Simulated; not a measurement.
# V_N in GaN (F-43m), charge −1, part 2 of 2

Wanted: the geometry of V_N at charge −1 in GaN (F-43m), and the states that it brings. We take a cell of 54 host atoms with 1 N taken out.

Plane-wave PAW DFT, r2SCAN; relaxation and single points of a defect supercell at fixed charge in a uniform background.

So far: The structure; Geometry, r2SCAN.

## Step 2: Geometry, r2SCAN (continued)

Level of this step: plane-wave PAW DFT, r2SCAN; relaxation of all atoms of a defect supercell at fixed charge in a uniform background; PAW set soft_1.

Relaxation path:

| step | energy less that of the first step (eV) | largest force component (eV/Å) |
| --- | --- | --- |
| 1 | 0.0000 | 1.7882 |
| 2 | -1.6516 | 1.2224 |
| 3 | -2.0107 | 0.8214 |
| 4 | -2.1554 | 0.1561 |
| 5 | -2.1180 | 0.4894 |
| 6 | -2.1752 | 0.0440 |
| 7 | -2.0933 | 0.5374 |
| 8 | -2.1769 | 0.0094 |

Relaxation steps 5, 7 were tried and not accepted.

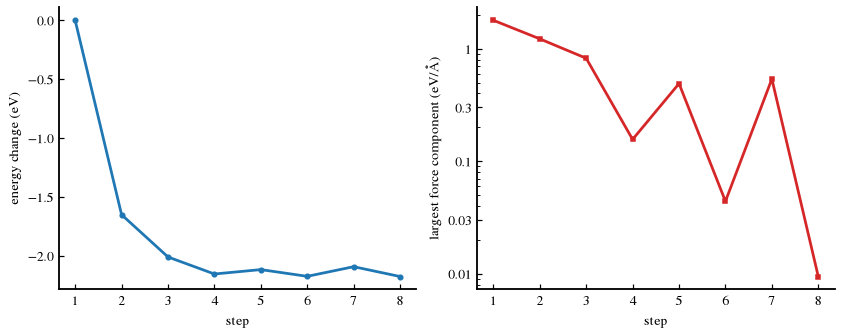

Energy and largest force along the relaxation.

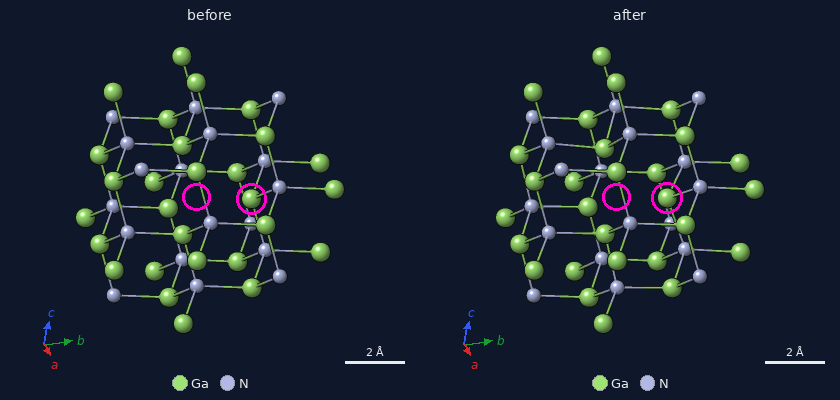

Before and after: the atoms that start within 5 Å of the centre. Ga32, which moves most, is ringed if it is among them. A ring with no atom in it marks the empty centre.

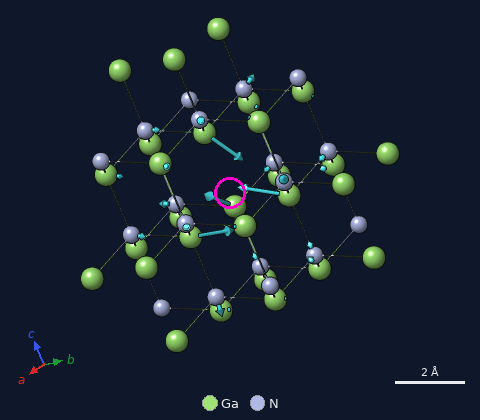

Displacements in the relaxation from the typed sites near the centre, exaggerated, the mean shift taken out; the longest in the cell stands for 0.19 Å. A ring marks the centre wherever it is empty.

The atoms that moved most (Å, from the sites as typed, ahead of the random displacement, the mean shift of all atoms taken out):

| atom | dx | dy | dz | length |
| --- | --- | --- | --- | --- |
| Ga32 | -0.052 | 0.181 | -0.051 | 0.195 |
| Ga28 | -0.046 | -0.178 | 0.048 | 0.190 |
| Ga27 | 0.050 | 0.174 | 0.048 | 0.188 |
| Ga44 | 0.048 | -0.176 | -0.044 | 0.187 |
| N12 | 0.037 | -0.030 | -0.037 | 0.060 |
| N43 | -0.037 | -0.029 | 0.037 | 0.060 |
| N33 | 0.034 | 0.030 | 0.034 | 0.057 |
| N22 | -0.035 | 0.028 | -0.034 | 0.056 |

The largest force component ends at 0.0094 eV/Å, within the tolerance of 0.02 eV/Å. The energy fell by 2.18 eV, counted from the randomly displaced start.

The atoms nearest to the centre after the run:

| atom | distance (Å) |
| --- | --- |
| Ga32 | 1.758 |
| Ga27 | 1.761 |
| Ga44 | 1.767 |
| Ga28 | 1.769 |
| N26 | 3.099 |
| N31 | 3.099 |
| N39 | 3.102 |
| N16 | 3.103 |
| N10 | 3.103 |
| N24 | 3.105 |
| N45 | 3.108 |
| N29 | 3.109 |

## Step 3: Single point

This run also reports how far each state near the gap is spread, and the spin density at the nuclei.

Input file qm1_M2.point/input.yaml:

```yaml
crystal:
  checkpoint: "../qm1_M2.relax.run"
  host: checkpoint
total_charge: -1
basis:
  ecutwfc: 500
  xc_grid: 2
hamiltonian:
  xc: r2scan
  pseudopotentials: { kind: paw, paw: { folder: soft_1 } }
kpoints:
  mp_grid: { grid: [2, 2, 2], shift: [0.5, 0.5, 0.5] }
magnetization:
  spin_polarized: true
  initial_magnetization: 2
  spin_locking: { lock_magnetization: hard }
scf:
  occupations: { method: fixed }
  max_iter: 80
output:
  forces: true
  eigenvalues: true
  charged_corrections:
    epsilon: 6.0
    static_epsilon: 10.56
    defect_position: [0.416667, 0.416667, 0.416667]
  eigenstates: { localisation: true }
  populations: true
  efg: {}
  band_densities: [{ bands: [v1, v1] }, { bands: [c1, c1] }]
  write_density: true
  write_potential: true
  volumetric_format: npy
checkpoint:
  read: "../qm1_M2.relax.run"
  write: "../qm1_M2.point.run"
  compress: false
  write_wavefunctions: false
  write_every: 100000
```

Launch:

```console
dft run input.yaml --threads 8 --pin off --max-ram 15073MiB --backend cpu --events-out ev --progress --plain --runs-dir out
```

Numbers of over 12 decimals in the logs are rounded to 6 here.

The log of the run:

```text
[...]
crystal.checkpoint: the structure is that of <dir>, a `relax` run, at its step 8: its result, under r2scan at a charge of -1 e; 53 atoms read, 0 with a starting moment; crystal.structure_sha256 for this input is
[...]
Crystal: 53 atoms, lattice volume = 587.120 Å³
Basis set: ecut = 500 eV, 15009 PW (Γ), exchange–correlation on 144×144×144 points (8 copies of the dense FFT grid, shifted against one another)
Bands: 295, of which v1, the nominal top of the filled ones, is band 241 counted from 1 (240 counted from 0)
Symmetry: 1 space group operations
[...]
k-points: 4 of 8 (time reversal used)
[...]
Stability of the state it starts from, as read at its close in the collinear treatment: not read, because the mixer in use, unlike msr1, does not test its closes by its own steps (another_mixer); its run was given moments
Starting moments: Σ|m| = 2 μB on 53 of 53 sites; this step starts from the density that it was given
[...]
SCF iter   1: F=—  HF=-112359.662692 eV  |F-HF|=—  |Δ(HF+E_count)|=         —  Δρ=6.45e-7 (↑6.45e-7 ↓6.40e-7)  dr2=4.12e-9  dr2_τ=1.49e-11  dr2_m=2.72e-12  M=2.000 μB ∫|m|=2.182 μB  β_m=1.20  ethr=8.42e-12  ⟨swp⟩=3.2  Hψ=5824  notcnv=0
[...]
SCF iter   2: F=-112359.662692 eV  HF=-112359.662692 eV  |F-HF|=1.09e-8  |Δ(HF+E_count)|=   1.08e-8  Δρ=5.23e-7 (↑5.22e-7 ↓5.23e-7)  dr2=2.64e-9  dr2_τ=8.03e-12  dr2_m=4.60e-13  M=2.000 μB ∫|m|=2.182 μB  ethr=1.00e-12  ⟨swp⟩=5.5  Hψ=10023  notcnv=0
SCF 1 converged in 2 iterations: F = -112359.662692 eV  dr2 = 2.64e-9
[...]
this state was not tested for a lower state beside it, because the mixer in use, unlike msr1, does not test its closes by its own steps (another_mixer; see scf.mixing.algorithm and scf.lower_state_search)
SCF converged after 2 iterations
Magnetization: 2.0000 μB (242.0000 up, 240.0000 down)
Absolute magnetization: 2.1548 μB (∫|ρ↑−ρ↓|, with the PAW one-centre terms)
[...]
Per-site moments (μB) at R_I (Å): [(0.000163104, 0.791070), (0.00287275, 0.790587), (0.00445665, 0.791324), [... 50 left out ...]
Free energy (F): -112359.662692 eV
[...]
Internal energy: -112359.662692 eV  (E = F + TS)
E sigma→0 (E₀):  -112359.662692 eV
Fermi energy:    12.728892 (↑ 12.728892, ↓ 9.857095) eV
[...]
--- Forces (eV/Å), atoms counted from 1 ---
  atom   1  Ga     0.00409128     0.00238484     0.00384665
  atom   2  N     -0.00474477     0.00146130    -0.00398008
  [... 7 atoms left out ...]
  atom  10  N      0.00121197    -0.00196240    -0.00440878
  [... 5 atoms left out ...]
  atom  16  N     -0.00259023     0.00201423     0.00112520
  [... 7 atoms left out ...]
  atom  24  N     -0.00404784     0.00845702     0.00085596
  [... 1 atom left out ...]
  atom  26  N     -0.00529114    -0.00822210     0.00009137
  atom  27  Ga    -0.00049467     0.00105407     0.00930608
  atom  28  Ga     0.00371912     0.00532058     0.00945062
  [... 2 atoms left out ...]
  atom  31  N     -0.00015434     0.00349637     0.00465555
  atom  32  Ga     0.00446719    -0.00614162    -0.00363143
  [... 6 atoms left out ...]
  atom  39  N     -0.00448511     0.00606320    -0.00342578
  [... 4 atoms left out ...]
  atom  44  Ga     0.00130359    -0.00159176    -0.00766570
  [... 9 atoms left out ...]
  max |Σ_I F_I| component: 1.39e-3 eV/Å
--- PAW observables at the nuclei: V_zz in 10²¹ V/m², potentials from the cell's mean, atoms counted from 1 ---
  [... 18 lines on atoms farther from the defect left out ...]
  atom  10  N  V_zz =    +0.977245   η = 0.4348   by run symmetry: allowed
            electrostatic potential = -518.646018 V   contact ρ = 1412.598969 e/Å³   contact ρ_s (e/Å³): all electrons +0.575224, valence +0.598974
  [... 10 lines on atoms farther from the defect left out ...]
  atom  16  N  V_zz =    +1.037331   η = 0.4735   by run symmetry: allowed
[...]
atom  24  N  V_zz =    +1.032425   η = 0.4391   by run symmetry: allowed
[...]
atom  26  N  V_zz =    +0.992917   η = 0.4279   by run symmetry: allowed
[...]
atom  27  Ga V_zz =    +2.093304   η = 0.9650   by run symmetry: allowed
[...]
atom  28  Ga V_zz =    -2.100828   η = 0.7995   by run symmetry: allowed
[...]
atom  31  N  V_zz =    +1.044642   η = 0.4678   by run symmetry: allowed
[...]
atom  32  Ga V_zz =    -2.141438   η = 0.9705   by run symmetry: allowed
[...]
atom  39  N  V_zz =    +1.026265   η = 0.4322   by run symmetry: allowed
[...]
atom  44  Ga V_zz =    -2.104518   η = 0.8165   by run symmetry: allowed
[...]
--- Charged-cell corrections in eV (Makov–Payne, q = -1.000 e, ε = 6.000 of the electrons, 10.560 with the ions) ---
[...]
E_corr1          = +0.413905  (monopole, q²α_M/2εL)
  F Makov-Payne    = n/a  (the rows are of the electrons' constant alone; dft place-levels tells what screens the charge)
[...]
--- Band table (eV; the first three rows and the last of 8) ---
[...]
[... further k-points left out ...]
--- Löwdin populations: 53 sites ---
  site symbol       q [e]    m [muB]
     0     Ga     12.1639     0.0004
     1      N      5.8286     0.0033
  [... 7 atoms left out ...]
     9      N      5.8135     0.0426
  [... 5 atoms left out ...]
    15      N      5.8127     0.0366
  [... 7 atoms left out ...]
    23      N      5.8123     0.0358
  [... 1 atom left out ...]
    25      N      5.8134     0.0421
    26     Ga     12.4741     0.2856
    27     Ga     12.4750     0.2894
  [... 2 atoms left out ...]
    30      N      5.8126     0.0363
    31     Ga     12.4732     0.2824
  [... 6 atoms left out ...]
    38      N      5.8123     0.0359
  [... 4 atoms left out ...]
    43     Ga     12.4750     0.2911
  [... 9 atoms left out ...]
  spilling = 0.001713 (of n_electrons = 482.000000)
--- Band densities, each state counted as filled ---
  window                                       electrons  max residual (eV)  cut levels
  bands: [v1, v1]                    1.000000 + 1.000000             4.8e-5           0
  bands: [c1, c1]                    1.000000 + 1.000000             4.8e-5           0
```

Elapsed: 67 s, on 8 threads of Arm Neoverse V1, shared host; peak memory 7.5 GiB; 8.7 min of CPU time.

States next to the filling edge at the first k-point, on the run's own zero (eigenstates.tsv). The participation number counts the atoms that a state is spread over, of 53; bands count from 0.

| spin | band | energy (eV) | occupation | participation | largest share on | share |
| --- | --- | --- | --- | --- | --- | --- |
| down | 234 | 9.243 | 1.00 | 29.8 | N16 | 0.06 |
| down | 235 | 9.416 | 1.00 | 37.2 | N22 | 0.04 |
| down | 236 | 9.438 | 1.00 | 31.8 | N53 | 0.06 |
| down | 237 | 9.447 | 1.00 | 29.5 | N53 | 0.06 |
| down | 238 | 9.849 | 1.00 | 31.9 | N41 | 0.05 |
| down | 239 | 9.857 | 1.00 | 32.4 | N14 | 0.05 |
| down | 240 | 13.064 | 0.00 | 27.5 | Ga27 | 0.13 |
| down | 241 | 13.681 | 0.00 | 29.5 | Ga27 | 0.11 |
| down | 242 | 13.769 | 0.00 | 10.8 | Ga28 | 0.18 |
| down | 243 | 13.967 | 0.00 | 13.2 | Ga32 | 0.17 |
| down | 244 | 14.648 | 0.00 | 48.6 | Ga32 | 0.03 |
| up | 236 | 9.383 | 1.00 | 30.7 | N53 | 0.06 |
| up | 237 | 9.402 | 1.00 | 29.5 | N53 | 0.06 |
| up | 238 | 9.812 | 1.00 | 31.3 | N41 | 0.05 |
| up | 239 | 9.815 | 1.00 | 31.6 | N14 | 0.05 |
| up | 240 | 12.368 | 1.00 | 11.6 | Ga27 | 0.20 |
| up | 241 | 12.729 | 1.00 | 10.0 | Ga44 | 0.18 |
| up | 242 | 13.378 | 0.00 | 47.1 | Ga32 | 0.06 |
| up | 243 | 13.790 | 0.00 | 17.1 | Ga32 | 0.12 |
| up | 244 | 14.371 | 0.00 | 37.6 | Ga32 | 0.06 |
| up | 245 | 14.685 | 0.00 | 49.2 | Ga28 | 0.03 |
| up | 246 | 14.890 | 0.00 | 47.3 | Ga52 | 0.03 |

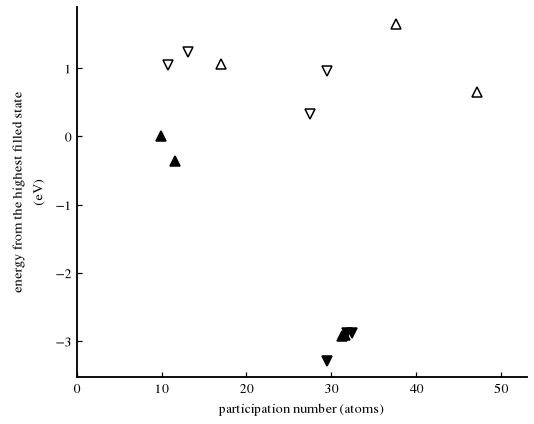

States next to the filling edge at the first k-point: energy against spread. Filled marks are occupied, open marks empty; triangles up and down are the spins.

Under r2SCAN at the first k-point of a 2×2×2 shifted mesh, the highest filled state is spin up, spread over 10 of 53 atoms, and the lowest empty one, 0.34 eV above it, is spin down, spread over 27 of 53 atoms.

Löwdin populations of the atoms near the centre, and their excess over far atoms of the same element, which can also hold differences between inequivalent host sites (the log counts sites from 0):

| atom | distance from the centre (Å) | electrons | excess |
| --- | --- | --- | --- |
| Ga32 | 1.76 | 12.473 | 0.306 |
| Ga27 | 1.76 | 12.474 | 0.307 |
| Ga44 | 1.77 | 12.475 | 0.308 |
| Ga28 | 1.77 | 12.475 | 0.308 |
| N26 | 3.10 | 5.813 | -0.015 |
| N31 | 3.10 | 5.813 | -0.016 |
| N39 | 3.10 | 5.812 | -0.016 |
| N16 | 3.10 | 5.813 | -0.016 |

The largest moments in the atoms' spheres: N43 0.07, N12 0.07, N33 0.07, N22 0.07, Ga44 0.06, Ga28 0.06 μB.

Contact couplings A = (2/3) μ0 ge μB gN μN ρs / (2S h), for each element's most abundant magnetic isotope:

| atom | isotope | distance from the centre (Å) | contact spin density (e/Å³) | A (MHz) |
| --- | --- | --- | --- | --- |
| Ga44 | 69Ga | 1.77 | 10.2 | 809.5 |
| Ga28 | 69Ga | 1.77 | 10.1 | 803.2 |
| Ga27 | 69Ga | 1.76 | 10.0 | 798.1 |
| Ga32 | 69Ga | 1.76 | 9.77 | 778.4 |
| Ga21 | 69Ga | 4.83 | 0.857 | 68.3 |
| Ga3 | 69Ga | 4.83 | 0.752 | 60.0 |
| Ga19 | 69Ga | 4.83 | 0.746 | 59.5 |
| Ga25 | 69Ga | 4.82 | 0.685 | 54.6 |
| Ga9 | 69Ga | 4.82 | 0.683 | 54.4 |
| Ga7 | 69Ga | 4.83 | 0.682 | 54.4 |

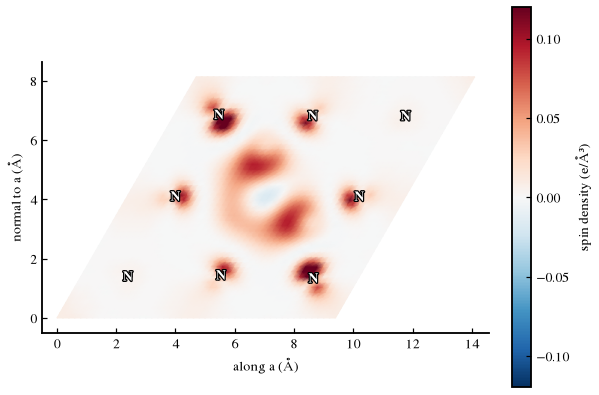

Spin density in the ac plane at fractional y = 0.417, through the centre, with atoms of N within 0.45 Å of it.

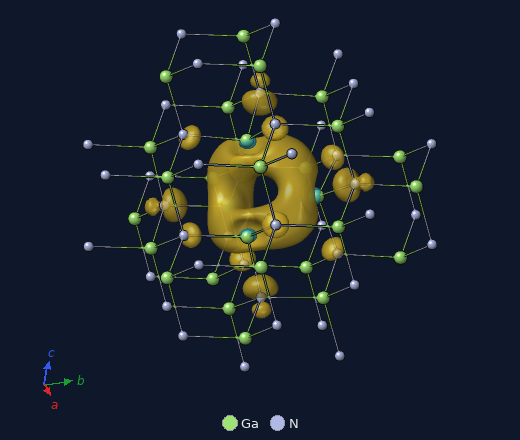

Surfaces of spin density = ±0.038 e/Å³, which hold about 50 % of the integral of its size. The two colours are the two signs. Atoms within 5.5 Å of the centre are drawn.

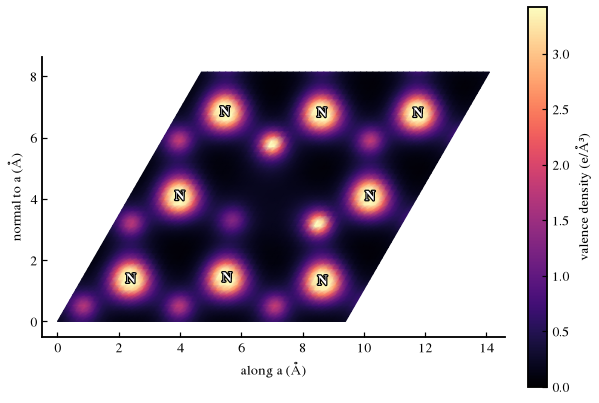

Valence density in the ac plane at fractional y = 0.417, through the centre, with atoms of N within 0.45 Å of it. It is the smooth field of the valence electrons, not physical close to the nuclei.

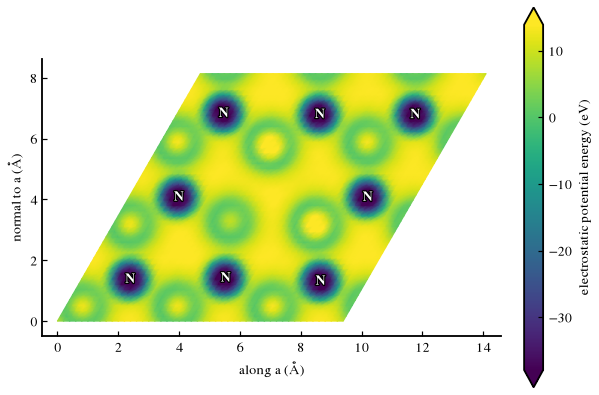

Electrostatic potential energy in the ac plane at fractional y = 0.417, through the centre, with atoms of N within 0.45 Å of it. With pseudopotentials it is smooth inside the atoms' cores, unlike the true potential.

From the caveats of place-levels on the r2SCAN run of this state at a 2×2×2 shifted mesh, each cut to its opening words:

- charge −1 (2 μB): flagged: stability check not made

## Step 4: Results

```yaml
charge: −1
total_moment: 2.00 μB, locked in the input
energy_over_the_lowest_state_of_this_charge_uncorrected: 0.31 eV
energy_gained_in_the_first_finished_relaxation_of_this_state_as_set_up: 2.18 eV, from the randomly displaced start
largest_displacement_from_the_ideal_sites: 0.19 Å
atoms_nearest_to_the_centre: Ga 1.76, Ga 1.76, Ga 1.77, Ga 1.77, N 3.10, N 3.10, N 3.10, N 3.10, N 3.10, N 3.11, N 3.11, N 3.11 Å
highest_filled_state_at_the_first_k_point: spin up, spread over 10 of 53 atoms
lowest_empty_state_at_the_first_k_point: 0.34 eV above it, spin down, spread over 27 of 53 atoms
largest_contact_hyperfine_coupling: 809 MHz (69Ga, Ga44)
```

**Reading.** At charge −1 the cell relaxes by 2.18 eV from its start (a figure that depends in part on that start) in its first finished relaxation; after the last one (r2SCAN) atoms stand up to 0.19 Å from the ideal sites; at the first k-point the highest filled state is spread over 10 of 53 atoms and the lowest empty one lies 0.34 eV above it. place-levels (r2SCAN) holds charge −1 at 0 μB (lowest) and 2 μB (0.30 eV over the lowest), and puts (0/−1) at 2.71 eV above the valence top, with a gap of 2.47 eV. Another run of this charge, with another spin or start, lies 0.31 eV lower under r2SCAN at a 2×2×2 shifted mesh, so this is not the ground state. The energy fell by 2.177 eV from the randomly displaced start; against the sites as typed, Ga32 ends farthest off, by 0.19 Å, once the mean shift is taken out. Limits: r2SCAN makes the gap too small and tends to spread out bound carriers.

[Logs are printed without paths, hosts, clocks, repeated set-up lines and the standing remarks that a program may print on its own settings, such as how far it seeks lower states.]

[Hosts, paths, dates, database ids (printed as entryN), source tags and the programs' standing remarks are cut or masked in the printed files.]

[A defect's name tells the site on which it was built; relaxed atoms can leave that site.]

[For some hosts the program warned that the k-mesh of the response run may be too coarse for force constants and the static dielectric constant; such warnings are not shown here.]
